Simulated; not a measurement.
**Charge state 0 of B_Mg in MgO (Fm-3m)**

One charge state (0) of a substitutional impurity in MgO (Fm-3m), run in a cell of 54 host atoms with 1 Mg taken out and 1 B put in.

Method: plane-wave PAW DFT, r2SCAN; relaxation and single points of a defect supercell.

## Step 1: The structure

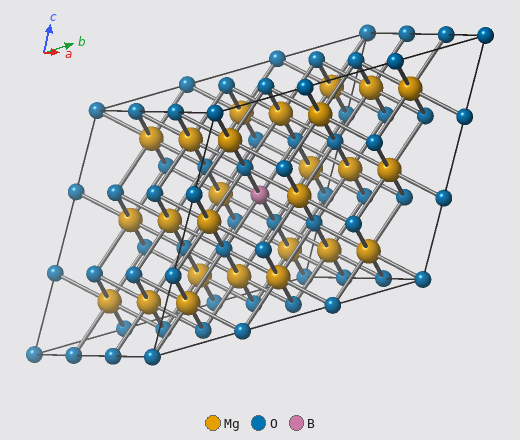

Start, viewed slightly off an axis; magnesium orange, oxygen blue, boron pink. Bonds to atoms that aren't drawn are left out. Some periodic images of atoms are drawn too.

The cell holds 54 atoms: 26 Mg, 27 O and 1 B. Its edges and angles: a = 8.925 Å, b = 8.925 Å, c = 8.925 Å, α = 60.0°, β = 60.0°, γ = 60.0°. It derives from MgO (space group Fm-3m). Nearest the centre at fractional (0.667, 0.667, 0.333): B51 at 0.00 Å, O28 at 2.10 Å, O44 at 2.10 Å, O32 at 2.10 Å, O34 at 2.10 Å, O46 at 2.10 Å, O50 at 2.10 Å, Mg9 at 2.98 Å.

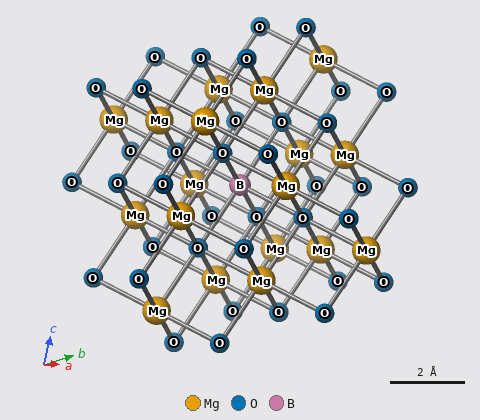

The atoms within 5 Å of the centre.

Structure file:

```xyz
54
Lattice="0.0000 6.3112 6.3112 6.3112 0.0000 6.3112 6.3112 6.3112 0.0000" Properties=species:S:1:pos:R:3 pbc="T T T"
Mg    0.0000    0.0000    0.0000
O     2.1037    2.1037    2.1037
Mg    2.1037    2.1037    0.0000
O     4.2075    4.2075    2.1037
Mg    4.2075    4.2075    0.0000
O     6.3112    6.3112    2.1037
Mg    2.1037    0.0000    2.1037
O     4.2075    2.1037    4.2075
Mg    4.2075    2.1037    2.1037
O     6.3112    4.2075    4.2075
Mg    6.3112    4.2075    2.1037
O     8.4150    6.3112    4.2075
Mg    4.2075    0.0000    4.2075
O     6.3112    2.1037    6.3112
Mg    6.3112    2.1037    4.2075
O     8.4150    4.2075    6.3112
Mg    8.4150    4.2075    4.2075
O    10.5187    6.3112    6.3112
Mg    0.0000    2.1037    2.1037
O     2.1037    4.2075    4.2075
Mg    2.1037    4.2075    2.1037
O     4.2075    6.3112    4.2075
Mg    4.2075    6.3112    2.1037
O     6.3112    8.4150    4.2075
Mg    2.1037    2.1037    4.2075
O     4.2075    4.2075    6.3112
Mg    4.2075    4.2075    4.2075
O     6.3112    6.3112    6.3112
Mg    6.3112    6.3112    4.2075
O     8.4150    8.4150    6.3112
Mg    4.2075    2.1037    6.3112
O     6.3112    4.2075    8.4150
Mg    6.3112    4.2075    6.3112
O     8.4150    6.3112    8.4150
Mg    8.4150    6.3112    6.3112
O    10.5187    8.4150    8.4150
Mg    0.0000    4.2075    4.2075
O     2.1037    6.3112    6.3112
Mg    2.1037    6.3112    4.2075
O     4.2075    8.4150    6.3112
Mg    4.2075    8.4150    4.2075
O     6.3112   10.5187    6.3112
Mg    2.1037    4.2075    6.3112
O     4.2075    6.3112    8.4150
Mg    4.2075    6.3112    6.3112
O     6.3112    8.4150    8.4150
Mg    6.3112    8.4150    6.3112
O     8.4150   10.5187    8.4150
Mg    4.2075    4.2075    8.4150
O     6.3112    6.3112   10.5187
B     6.3112    6.3112    8.4150
O     8.4150    8.4150   10.5187
Mg    8.4150    8.4150    8.4150
O    10.5187   10.5187   10.5187
```

The host's dielectric constants go in as inputs: 3.24 for the electrons alone, 10.37 with the ions, from a response run on this crystal (DFPT, PBEsol) at that run's own cell.

The cell's shortest repeat is 8.9 Å.

The total moment is held at 1 μB.

## Step 2: Geometry, r2SCAN

Random displacements of about 0.05 Å break the site symmetry at the start, so that the relaxation can reach a distorted minimum if there is one. Forces are taken at one point at (¼, ¼, ¼). The electron count is odd, so at least one spin is unpaired; this run locks the moment at 1 μB.

Input file q0_M1.relax/input.yaml:

```yaml
crystal:
  lattice:
    - [0.0, 2.10374764, 2.10374764]
    - [2.10374764, 0.0, 2.10374764]
    - [2.10374764, 2.10374764, 0.0]
  atoms:
    - { symbol: Mg, position: [0.0, 0.0, 0.0] }
    - { symbol: O, position: [0.5, 0.5, 0.5] }
  supercell: [3, 3, 3]
  defects: [{ substitution: { at: 50, symbol: B } }]
basis:
  ecutwfc: 500
  xc_grid: 2
hamiltonian:
  xc: r2scan
  pseudopotentials: { kind: paw, paw: { folder: soft_1 } }
kpoints:
  mp_grid: { grid: [1, 1, 1], shift: [0.25, 0.25, 0.25] }
magnetization:
  spin_polarized: true
  initial_magnetization: 1
  spin_locking: { lock_magnetization: hard }
scf:
  occupations: { method: fixed }
  max_iter: 80
output:
  forces: true
  charged_corrections: { epsilon: 3.24, static_epsilon: 10.37 }
relax:
  f_tol: 0.02
  max_steps: 80
  random_displacement: { amplitude: 0.05, seed: 9709 }
checkpoint:
  write: "../q0_M1.relax.run"
  compress: false
  write_wavefunctions: true
  write_every: 100000
```

The run is started by

```
$ dft run input.yaml --threads 4 --pin off --max-ram 7536MiB --backend cpu --events-out ev --progress --plain --runs-dir out
```

Numbers of over 12 decimals in the logs are rounded to 6 here.

Output:

```text
[... repeated set-up lines and file paths are left out, and long positions are rounded to six places ...]
Warning: This run holds its total moment fixed (magnetization.spin_locking.lock_magnetization: hard) and mixes its density by anderson or broyden (scf.mixing.algorithm, typed or taken by auto). [...]
Engine: dft, aarch64-unknown-linux-gnu
Pseudopotentials: kind: paw
Pseudopotential: Mg, paw, valence charge 10, recommended cutoff 500 eV (meta_gga), soft_1/Mg.paw
Pseudopotential: O, paw, valence charge 6, recommended cutoff 500 eV (meta_gga), soft_1/O.paw
Pseudopotential: B, paw, valence charge 3, recommended cutoff 500 eV (meta_gga), soft_1/B.paw
Functional definition: r2SCAN
  parameter k0 = 0.174
  parameter k1 = 0.065
  parameter a1 = 4.9479
  exchange = r2scan_x(k0 = k0, k1 = k1, a1 = a1)
  correlation = r2scan_c
Crystal: 54 atoms, lattice volume = 502.776 Å³
Basis set: ecut = 500 eV, 12675 PW (Γ), exchange–correlation on 144×144×144 points (8 copies of the dense FFT grid, shifted against one another)
Bands: 267, of which v1, the nominal top of the filled ones, is band 213 counted from 1 (212 counted from 0)
Symmetry: 1 space group operations
k-points: 1
Non-local potential: Mg, projectors of the file, l = 0: 3, l = 1: 2, l = 2: 1
Non-local potential: O, projectors of the file, l = 0: 2, l = 1: 2, l = 2: 1
Non-local potential: B, projectors of the file, l = 0: 2, l = 1: 2, l = 2: 1
PAW form: soft (Blöchl's): semilocal exchange-correlation on the pseudo side does not see the compensation charge
PAW frozen core: Mg, regenerated for the run's functional (the file was generated under x = pbe(κ = 0.804, μ = 0.219515), c = pbe(β = 0.066725))
PAW frozen core: O, regenerated for the run's functional (the file was generated under x = pbe(κ = 0.804, μ = 0.219515), c = pbe(β = 0.066725))
PAW frozen core: B, regenerated for the run's functional (the file was generated under x = pbe(κ = 0.804, μ = 0.219515), c = pbe(β = 0.066725))
PAW one-centre angular grid: Mg, 302 points (default); XC on 224 Gauss nodes
PAW one-centre angular grid: O, 302 points (default); XC on 160 Gauss nodes
PAW one-centre angular grid: B, 302 points (default); XC on 223 of its mesh's 2233 points in the sphere
Initial density: superposition of atomic densities (chi_scale 0.1, normalization cell, long waves kept (reshape's long-wave potential 0.28 eV rms))
Starting moments: Σ|m| = 1 μB on 54 of 54 sites
Initial wavefunctions: pseudopotential atomic-orbital guess
Functional: x = r2scan, c = r2scan; τ floored in thin density (d = 2e-4 eV/Å³)
SCF iter   1: F=—  HF=-65666.610735 eV  |F-HF|=—  |Δ(HF+E_count)|=         —  Δρ=4.37e-2 (↑3.94e-2 ↓4.37e-2)  dr2=3.00e1  dr2_τ=4.99e-1  dr2_m=2.83e-2  M=1.000 μB ∫|m|=1.001 μB  β_m=1.20  ethr=3.10e-3  ⟨swp⟩=4.0  Hψ=1536  notcnv=0  defer=104
preconditioner: auto → Resta (q_TF=auto, 2.653 Å⁻¹)  ε∞=3.1  [insulator: Δε(μ)=1.475 eV  Ē_g=16.995 eV  n_scr=168 (ndim 8)  ℏωp=24.4 eV  f_vac=0.000  ε∞_Penn≈3.1]
spin=Collinear: Resta preconditioning applied to the charge; magnetization (m = ρ↑ − ρ↓) channel mixes plain (no charge-response kernel on spin).
SCF iter   2: F=—  HF=-65670.111847 eV  |F-HF|=—  |Δ(HF+E_count)|=    3.50e0  Δρ=2.85e-2 (↑2.85e-2 ↓2.85e-2)  dr2=1.13e1  dr2_τ=8.82e-2  dr2_m=4.36e-2  M=1.000 μB ∫|m|=1.072 μB  β_m=1.20  ethr=3.10e-3  ⟨swp⟩=3.0  Hψ=1000  notcnv=0  defer=102  κ⁻¹=1.0e0(r=1)
SCF iter   3: F=—  HF=-65672.911580 eV  |F-HF|=—  |Δ(HF+E_count)|=    2.80e0  Δρ=1.34e-2 (↑1.28e-2 ↓1.34e-2)  dr2=2.15e0  dr2_τ=3.36e-2  dr2_m=2.15e-2  M=1.000 μB ∫|m|=1.221 μB  β_m=1.20  ethr=2.67e-3  ⟨swp⟩=3.5  Hψ=914  notcnv=0  defer=103  κ⁻¹=8.9e-2(r=2)
SCF iter   4: F=—  HF=-65674.439733 eV  |F-HF|=—  |Δ(HF+E_count)|=    1.53e0  Δρ=5.20e-3 (↑4.92e-3 ↓5.20e-3)  dr2=3.34e-1  dr2_τ=5.65e-3  dr2_m=6.79e-3  M=1.000 μB ∫|m|=1.128 μB  β_m=1.20  ethr=5.05e-4  ⟨swp⟩=2.5  Hψ=851  notcnv=0  defer=105  κ⁻¹=1.8e-2(r=3)
SCF iter   5: F=—  HF=-65674.644051 eV  |F-HF|=—  |Δ(HF+E_count)|=   2.04e-1  Δρ=2.65e-3 (↑2.65e-3 ↓2.55e-3)  dr2=9.84e-2  dr2_τ=1.44e-3  dr2_m=6.31e-4  M=1.000 μB ∫|m|=1.110 μB  β_m=1.20  ethr=7.86e-5  ⟨swp⟩=3.0  Hψ=604  notcnv=0  defer=105  κ⁻¹=4.3e-3(r=4)
SCF iter   6: F=—  HF=-65674.677129 eV  |F-HF|=—  |Δ(HF+E_count)|=   3.31e-2  Δρ=7.59e-4 (↑7.32e-4 ↓7.59e-4)  dr2=5.30e-3  dr2_τ=1.05e-4  dr2_m=3.91e-4  M=1.000 μB ∫|m|=1.112 μB  β_m=1.20  ethr=2.32e-5  ⟨swp⟩=3.0  Hψ=933  notcnv=0  defer=105  κ⁻¹=5.8e-4(r=5)
SCF iter   7: F=—  HF=-65674.682258 eV  |F-HF|=—  |Δ(HF+E_count)|=   5.13e-3  Δρ=4.88e-4 (↑4.88e-4 ↓4.85e-4)  dr2=2.29e-3  dr2_τ=4.27e-5  dr2_m=1.69e-5  M=1.000 μB ∫|m|=1.116 μB  β_m=1.20  ethr=1.25e-6  ⟨swp⟩=2.0  Hψ=703  notcnv=0  defer=105  κ⁻¹=7.8e-5(r=6)
SCF iter   8: F=—  HF=-65674.685668 eV  |F-HF|=—  |Δ(HF+E_count)|=   3.41e-3  Δρ=2.15e-4 (↑2.02e-4 ↓2.15e-4)  dr2=4.10e-4  dr2_τ=9.12e-6  dr2_m=1.47e-5  M=1.000 μB ∫|m|=1.116 μB  β_m=1.20  ethr=5.40e-7  ⟨swp⟩=2.0  Hψ=601  notcnv=0  defer=105  κ⁻¹=1.8e-5(r=7)
SCF iter   9: F=—  HF=-65674.686453 eV  |F-HF|=—  |Δ(HF+E_count)|=   7.85e-4  Δρ=8.30e-5 (↑8.30e-5 ↓7.68e-5)  dr2=7.96e-5  dr2_τ=1.52e-6  dr2_m=3.19e-6  M=1.000 μB ∫|m|=1.115 μB  β_m=1.20  ethr=9.65e-8  ⟨swp⟩=2.0  Hψ=655  notcnv=0  defer=105  κ⁻¹=3.4e-6(r=8)
SCF iter  10: F=—  HF=-65674.686511 eV  |F-HF|=—  |Δ(HF+E_count)|=   5.74e-5  Δρ=4.56e-5 (↑4.22e-5 ↓4.56e-5)  dr2=2.53e-5  dr2_τ=4.35e-7  dr2_m=3.00e-7  M=1.000 μB ∫|m|=1.115 μB  β_m=1.20  ethr=1.87e-8  ⟨swp⟩=2.0  Hψ=652  notcnv=0  defer=105  κ⁻¹=1.8e-6(r=8)
SCF iter  11: F=—  HF=-65674.686534 eV  |F-HF|=—  |Δ(HF+E_count)|=   2.29e-5  Δρ=2.38e-5 (↑2.13e-5 ↓2.38e-5)  dr2=5.58e-6  dr2_τ=1.03e-7  dr2_m=2.29e-7  M=1.000 μB ∫|m|=1.115 μB  β_m=1.20  ethr=2.35e-9  ⟨swp⟩=3.0  Hψ=1380  notcnv=0  κ⁻¹=3.2e-6(r=8)
SCF iter  12: F=-65674.686542 eV  HF=-65674.686541 eV  |F-HF|=9.23e-7  |Δ(HF+E_count)|=   7.26e-6  Δρ=8.83e-6 (↑8.77e-6 ↓8.83e-6)  dr2=7.49e-7  dr2_τ=2.15e-8  dr2_m=3.23e-8  M=1.000 μB ∫|m|=1.115 μB  ethr=1.31e-9  ⟨swp⟩=3.5  Hψ=1182  notcnv=0
SCF 1 converged in 12 iterations: F = -65674.686542 eV  dr2 = 7.49e-7
  greatest PAW one-centre occupation: 1.000 electrons in one spin orbital (limit 2), on the Mg atom at site 24 (counted from 0), in its partial waves of l = 0
relax step   1: F+E_penalty+E_count = -65674.68654173 eV  Δ(F+E_penalty+E_count) = +0.000e0 eV  max|allowed force component| = 1.024e0 eV/Å  Δτ_max = 0.0000 Å  (12 SCF iters, dr2 threshold 1.00e-5 eV, accepted)
[... the SCF cycles and remarks between the steps are left out from here to the last step ...]
[...]
relax step  10: F+E_penalty+E_count = -65677.95566581 eV  Δ(F+E_penalty+E_count) = -8.230e-2 eV  max|allowed force component| = 1.238e-1 eV/Å  Δτ_max = 0.0853 Å  (6 SCF iters, dr2 threshold 1.00e-4 eV, accepted)
relax step  11: F+E_penalty+E_count = -65677.95510055 eV  Δ(F+E_penalty+E_count) = +5.653e-4 eV  max|allowed force component| = 1.273e-1 eV/Å  Δτ_max = 0.0188 Å  (7 SCF iters, dr2 threshold 9.58e-7 eV, rejected (line search))
SCF iter   1: F=—  HF=-65677.957833 eV  |F-HF|=—  |Δ(HF+E_count)|=         —  Δρ=3.28e-4 (↑3.28e-4 ↓2.93e-4)  dr2=1.33e-3  dr2_τ=4.55e-3  dr2_m=2.19e-5  M=1.000 μB ∫|m|=1.085 μB  β_m=1.20  ethr=3.46e-6  ⟨swp⟩=5.0  Hψ=947  notcnv=0  defer=105
SCF iter   2: F=—  HF=-65677.958082 eV  |F-HF|=—  |Δ(HF+E_count)|=   2.49e-4  Δρ=2.10e-4 (↑2.10e-4 ↓2.09e-4)  dr2=6.56e-4  dr2_τ=8.49e-6  dr2_m=3.52e-7  M=1.000 μB ∫|m|=1.085 μB  β_m=1.20  ethr=3.14e-7  ⟨swp⟩=2.0  Hψ=789  notcnv=0  defer=105  κ⁻¹=1.0e0(r=1)
SCF iter   3: F=—  HF=-65677.958049 eV  |F-HF|=—  |Δ(HF+E_count)|=   3.26e-5  Δρ=1.17e-4 (↑1.17e-4 ↓1.17e-4)  dr2=1.97e-4  dr2_τ=2.93e-6  dr2_m=1.98e-7  M=1.000 μB ∫|m|=1.085 μB  β_m=1.20  ethr=1.54e-7  ⟨swp⟩=2.0  Hψ=621  notcnv=0  defer=100  κ⁻¹=3.2e-2(r=2)
SCF iter   4: F=—  HF=-65677.958080 eV  |F-HF|=—  |Δ(HF+E_count)|=   3.03e-5  Δρ=3.90e-5 (↑3.87e-5 ↓3.90e-5)  dr2=1.97e-5  dr2_τ=3.03e-7  dr2_m=3.15e-8  M=1.000 μB ∫|m|=1.085 μB  β_m=1.20  ethr=4.63e-8  ⟨swp⟩=2.0  Hψ=846  notcnv=0  defer=94  κ⁻¹=1.4e-3(r=3)
SCF iter   5: F=—  HF=-65677.958655 eV  |F-HF|=—  |Δ(HF+E_count)|=   5.75e-4  Δρ=1.49e-5 (↑1.49e-5 ↓1.40e-5)  dr2=2.38e-6  dr2_τ=4.37e-8  dr2_m=4.16e-8  M=1.000 μB ∫|m|=1.085 μB  β_m=1.20  ethr=4.63e-9  ⟨swp⟩=2.0  Hψ=808  notcnv=0  defer=94  κ⁻¹=2.8e-4(r=4)
SCF iter   6: F=—  HF=-65677.958656 eV  |F-HF|=—  |Δ(HF+E_count)|=   7.01e-7  Δρ=9.24e-6 (↑8.33e-6 ↓9.24e-6)  dr2=8.17e-7  dr2_τ=1.60e-8  dr2_m=8.01e-9  M=1.000 μB ∫|m|=1.085 μB  β_m=1.20  ethr=5.59e-10  ⟨swp⟩=2.0  Hψ=580  notcnv=0  defer=94  κ⁻¹=7.9e-5(r=5)
SCF iter   7: F=—  HF=-65677.958656 eV  |F-HF|=—  |Δ(HF+E_count)|=   3.97e-7  Δρ=3.19e-6 (↑3.19e-6 ↓2.81e-6)  dr2=8.51e-8  dr2_τ=2.59e-9  dr2_m=2.44e-9  M=1.000 μB ∫|m|=1.085 μB  β_m=1.20  ethr=2.35e-11  ⟨swp⟩=2.0  Hψ=1674  notcnv=0  κ⁻¹=1.4e-5(r=6)
SCF iter   8: F=-65677.958656 eV  HF=-65677.958656 eV  |F-HF|=1.55e-8  |Δ(HF+E_count)|=   7.38e-8  Δρ=1.44e-6 (↑1.32e-6 ↓1.44e-6)  dr2=2.02e-8  dr2_τ=5.96e-10  dr2_m=1.82e-10  M=1.000 μB ∫|m|=1.085 μB  ethr=2.00e-11  ⟨swp⟩=3.0  Hψ=1278  notcnv=0
SCF 12 converged in 8 iterations: F = -65677.958656 eV  dr2 = 2.02e-8
relax step  12: F+E_penalty+E_count = -65677.95865628 eV  Δ(F+E_penalty+E_count) = -2.990e-3 eV  max|allowed force component| = 1.727e-2 eV/Å  Δτ_max = 0.0093 Å  (8 SCF iters, accepted)
NSCF: frozen V_eff on 1 k-points
the band table was solved once a step of the walk had ended and its energy, with any forces and stress, was formed, with the checks that follow a solve (2257 applications of the Hamiltonian). They found nothing against the state; [...]
iter 1 solved again at ethr=4.73e-12 eV; its pass at ethr=3.10e-3 eV (dr2=2.01e-8 eV) is discarded
SCF iter   1: F=—  HF=-65677.958656 eV  |F-HF|=—  |Δ(HF+E_count)|=         —  Δρ=1.44e-6 (↑1.32e-6 ↓1.44e-6)  dr2=2.02e-8  dr2_τ=5.97e-10  dr2_m=1.82e-10  M=1.000 μB ∫|m|=1.085 μB  β_m=1.20  ethr=4.73e-12  ⟨swp⟩=1.0  Hψ=1490  notcnv=0
SCF iter   2: F=-65677.958656 eV  HF=-65677.958656 eV  |F-HF|=1.01e-8  |Δ(HF+E_count)|=   9.08e-9  Δρ=1.00e-6 (↑9.93e-7 ↓1.00e-6)  dr2=1.01e-8  dr2_τ=3.22e-10  dr2_m=1.81e-11  M=1.000 μB ∫|m|=1.085 μB  ethr=4.73e-12  ⟨swp⟩=2.5  Hψ=968  notcnv=0
SCF 13 converged in 2 iterations: F = -65677.958656 eV  dr2 = 1.01e-8
NSCF: frozen V_eff on 1 k-points
the band table was solved once a step of the walk had ended and its energy, with any forces and stress, was formed, with the checks that follow a solve (1569 applications of the Hamiltonian). They found nothing against the state; [...]
SCF converged after 2 iterations
Stability not checked: this state was not tested for a lower state beside it, because the mixer in use, unlike msr1, does not test its closes by its own steps (another_mixer; see scf.mixing.algorithm and scf.lower_state_search)
Magnetization: 1.0000 μB (213.0000 up, 212.0000 down)
Absolute magnetization: 1.0854 μB (∫|ρ↑−ρ↓|, with the PAW one-centre terms)
Spin contamination: 0.0042 ħ² per cell (⟨S²⟩ above its minimum at these occupations)
Per-site moments (μB) at R_I (Å): [(0.00153132, 0.806265), (0.00148835, 0.831816), (0.000128413, 0.857848), [... 51 left out ...]
Free energy (F): -65677.958656 eV
Harris-Foulkes:  -65677.958656 eV  (|F-HF|=1.01e-8)
Internal energy: -65677.958656 eV  (E = F + TS)
E sigma→0 (E₀):  -65677.958656 eV
Fermi energy:    11.746957 (↑ 11.746957, ↓ 7.764681) eV
--- Per-component energies (eV) ---
  E_band       = -8191.372840
  E_kinetic    = 6580.725721
  E_local      = -45034.599287  (includes V_loc(G=0)·N_el)
  E_nonlocal   = 6474.447303
  E_hartree    = 15056.499002
  E_xc         = -2668.885836
  E_vxc        = -3840.824630  (∫ρ·V_xc dr)
  E_paw        = -12444.534391  (= ΣΔE_a)
  E_vpaw       = -2729.159973  (= ΣTr[D̂ρ^β])
  E_aug_tail   = 0.007229  (compensation charges beyond the density's cutoff)
  E_vtau       = 245.032797  (kinetic-family band-sum trace: ∫τ·v_τ [+ j·A + Jᵃ·Aᵃ] dr)
  E_ewald      = -33640.056136
  E_core_change = -1.562262  (= ΣΔE_core)
  E_smearing   = -0.000000  (= −TS)
  E_closure    = -0.000000  (closes the sum)
  Σ components = -65677.958656   (vs F -65677.958656, Δ=0.00e0)
--- Forces (eV/Å), atoms counted from 1 ---
  atom   1  Mg    -0.00180236     0.00190727     0.00013667
  atom   2  O     -0.00049544    -0.00151186    -0.00054364
  [... 25 atoms left out ...]
  atom  28  O     -0.00915953     0.00717332    -0.01699309
  [... 3 atoms left out ...]
  atom  32  O     -0.00542396    -0.01062874     0.00551860
  [... 1 atom left out ...]
  atom  34  O      0.01640301     0.00532068     0.00827170
  atom  35  Mg    -0.00668569     0.00327143     0.00173378
  [... 8 atoms left out ...]
  atom  44  O      0.00830688    -0.00154131    -0.00079512
  [... 1 atom left out ...]
  atom  46  O     -0.00037866    -0.00806310    -0.00072991
  atom  47  Mg     0.00062386    -0.00328608     0.00171833
  [... 2 atoms left out ...]
  atom  50  O      0.00048636    -0.00225562    -0.00626156
  atom  51  B     -0.00773057    -0.00047219     0.01543378
  [... 1 atom left out ...]
  atom  53  Mg    -0.00285993    -0.00097133    -0.00167839
  [... 1 atom left out ...]
  max |Σ_I F_I| component: 1.47e-2 eV/Å
--- Band table (eV) ---
  k-point 0 ↑: bands = ["-67.7895", "-67.7854", "-67.7837", "-67.4722", [... 259 left out ...] "21.1115", "21.1466", "21.2077", "21.2185"]
  k-point 0 ↓: bands = ["-67.7881", "-67.7840", "-67.7822", "-67.4725", [... 259 left out ...] "21.1401", "21.1666", "21.2353", "21.2794"]
--- Relaxed structure (12 steps of the walk, 10 accepted, 0 SCFs on fresh bases) ---
  F+E_penalty+E_count = -65677.95865628 eV   max|allowed force component| = 1.727e-2 eV/Å
  atoms:
    - { symbol: Mg, position: [0.005118, 0.001275, -0.002524] }
    - { symbol: O, position: [0.172485, 0.162572, 0.164878] }
    [... 25 atoms left out ...]
    - { symbol: O, position: [0.503831, 0.533618, 0.482333] }
    [... 3 atoms left out ...]
    - { symbol: O, position: [0.503913, 0.815435, 0.200426] }
    [... 1 atom left out ...]
    - { symbol: O, position: [0.503179, 0.815130, 0.482054] }
    - { symbol: Mg, position: [0.321694, 0.667893, 0.677131] }
    [... 8 atoms left out ...]
    - { symbol: O, position: [0.849964, 0.485508, 0.152304] }
    [... 1 atom left out ...]
    - { symbol: O, position: [0.849900, 0.485601, 0.513638] }
    - { symbol: Mg, position: [0.675310, 0.338546, 0.662927] }
    [... 2 atoms left out ...]
    - { symbol: O, position: [0.849884, 0.846811, 0.152429] }
    - { symbol: B, position: [0.573912, 0.697888, 0.364959] }
    [... 1 atom left out ...]
    - { symbol: Mg, position: [0.675361, 0.657868, 0.662968] }
    [... 1 atom left out ...]
```

Elapsed: 5.1 min, on 4 threads of Arm Neoverse V1, shared host; peak memory 2.4 GiB.

(Part 1 of 2 ends here.)

[Logs are printed without paths, hosts, clocks, repeated set-up lines and the standing remarks that a program may print on its own settings, such as how far it seeks lower states.]

[Hosts, paths, dates, database ids (printed as entryN), source tags and the programs' standing remarks are cut or masked in the printed files.]

[A defect's name tells the site on which it was built; relaxed atoms can leave that site.]

[For some hosts the program warned that the k-mesh of the response run may be too coarse for force constants and the static dielectric constant; such warnings are not shown here.]
